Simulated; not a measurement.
**WNH2 (sextet): inputs that go wrong at a displaced geometry (v2)**

3 inputs are run for WNH2 (sextet) as typed; the log has to tell whether the result can be used and what must change.

Program: an electronic-structure code, Gaussian basis. Level of theory: the settings change from run to run. These are calculated values, not measurements.

30 further runs of the same task are left out: 8 for a known fault of the program, 9 that didn't finish, 13 set aside as unsound or not needed. Runs told in other sessions of the task aren't counted.

## Step 1: The geometry

The geometry is a PBE0/def2-TZVP stationary point (not a proven minimum) with its atoms shifted at random (size 0.100 Å). No spin-orbit coupling is included. Elements past krypton take def2 core potentials.

4 atoms, charge 0, spin multiplicity 6.

Atoms are counted from 1 here; the program's logs count them from 0.

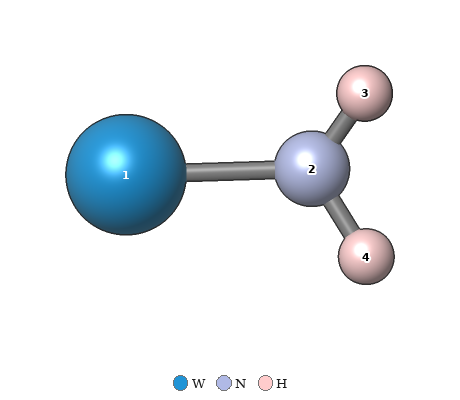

The structure; tungsten blue, nitrogen light blue, hydrogen pink; atoms are numbered from 1 in the order of the file.

Geometry (Å):

| atom | x (Å) | y (Å) | z (Å) |
| --- | --- | --- | --- |
| W1 | 0.01203 | -0.00007 | 0.16214 |
| N2 | -0.15285 | 0.00831 | -1.78877 |
| H3 | -0.07623 | 0.80964 | -2.36655 |
| H4 | 0.00688 | -0.91314 | -2.34834 |

## Step 2: Attempt 1

Contents of in.yaml:

```yaml
crystal:
  periodic: [false, false, false]
  atoms:
    - {symbol: W, position_ang: [0.012026, -0.000066, 0.162136]}
    - {symbol: N, position_ang: [-0.152848, 0.008308, -1.788773]}
    - {symbol: H, position_ang: [-0.076228, 0.809638, -2.366554]}
    - {symbol: H, position_ang: [0.006881, -0.913139, -2.348340]}
basis:
  gaussian: {orbitals: def2-SVP}
magnetization: {spin_polarized: false, initial_magnetization: 5}
correlation: {method: ccsd_t, frozen_orbitals: {W: 9}}
output: {forces: true}
```

On the command line:

```bash
dft run in.yaml --threads 1 --pin off --events-out ev --progress --plain --max-ram 2393MiB
```

What it wrote:

```text
Functional definition: HF
  name "HF"
  cite "Fock, Z. Phys. 61, 126 (1930) doi:10.1007/BF01340294"
  parent pbe
  exchange = exact_x
  correlation = 0
Error: "frozen_orbitals" has no count for N
```

Run time: 0.06 s. Hardware: 1 thread of AMD EPYC 7R43, shared host.

**Diagnosis.** The run was refused. The frozen-orbital counts are incomplete or too large. Fix: leave frozen_orbitals out, or give each element a count that its core has.

## Step 3: Attempt 2

Contents of in.yaml:

```yaml
crystal:
  periodic: [false, false, false]
  atoms:
    - {symbol: W, position_ang: [0.012026, -0.000066, 0.162136]}
    - {symbol: N, position_ang: [-0.152848, 0.008308, -1.788773]}
    - {symbol: H, position_ang: [-0.076228, 0.809638, -2.366554]}
    - {symbol: H, position_ang: [0.006881, -0.913139, -2.348340]}
basis:
  gaussian: {orbitals: def2-SVP, fitting: {mean_field: def2-universal-jkfit}}
magnetization: {spin_polarized: false, initial_magnetization: 5}
correlation: {active_space: {window: {electrons: 7, orbitals: 7}, states: [{multiplicity: 6, weights: [-1, 1]}]}}
scf: {lower_state_search: light}
```

Launched as before.

What it wrote:

```text
Error: set 0 asks for 2 states and needs as many positive weights; it has [-1.0, 1.0]
```

Run time: 0.03 s. Hardware: 1 thread of AMD EPYC 7R43, shared host.

**Diagnosis.** The run was refused. The list of states asked for (weights, spin or count) can't be met. To mend it, mend what the message names.

## Step 4: Attempt 3

Contents of in.yaml:

```yaml
crystal:
  periodic: [false, false, false]
  atoms:
    - {symbol: W, position_ang: [0.012026, -0.000066, 0.162136]}
    - {symbol: N, position_ang: [-0.152848, 0.008308, -1.788773]}
    - {symbol: H, position_ang: [-0.076228, 0.809638, -2.366554]}
    - {symbol: H, position_ang: [0.006881, -0.913139, -2.348340]}
basis:
  gaussian: {orbitals: def2-SVP}
magnetization: {spin_polarized: false, initial_magnetization: 5}
correlation: {method: mp2, frozen_orbitals: {W: 20}}
```

Launched as before.

What it wrote:

```text
Functional definition: HF
  name "HF"
  cite "Fock, Z. Phys. 61, 126 (1930) doi:10.1007/BF01340294"
  parent pbe
  exchange = exact_x
  correlation = 0
Error: "frozen_orbitals" has no count for N
```

Wall time 0.06 s (1 thread of AMD EPYC 7R43, shared host).

Diagnosis: The run was refused. The frozen-orbital counts are incomplete or too large. Cure: leave frozen_orbitals out, or give each element a count that its core has.

## Step 5: How the runs ended

| attempt | level | ended | cause | time |
| --- | --- | --- | --- | --- |
| 1 | CCSD(T) on ROHF/def2-SVP | refused | the frozen-orbital counts are incomplete or too large | 0.06 s |
| 2 | CASSCF(7,7)/def2-SVP | refused | the list of states asked for (weights, spin or count) can't be met | 0.03 s |
| 3 | MP2 on ROHF/def2-SVP | refused | the frozen-orbital counts are incomplete or too large | 0.06 s |

3 refused.
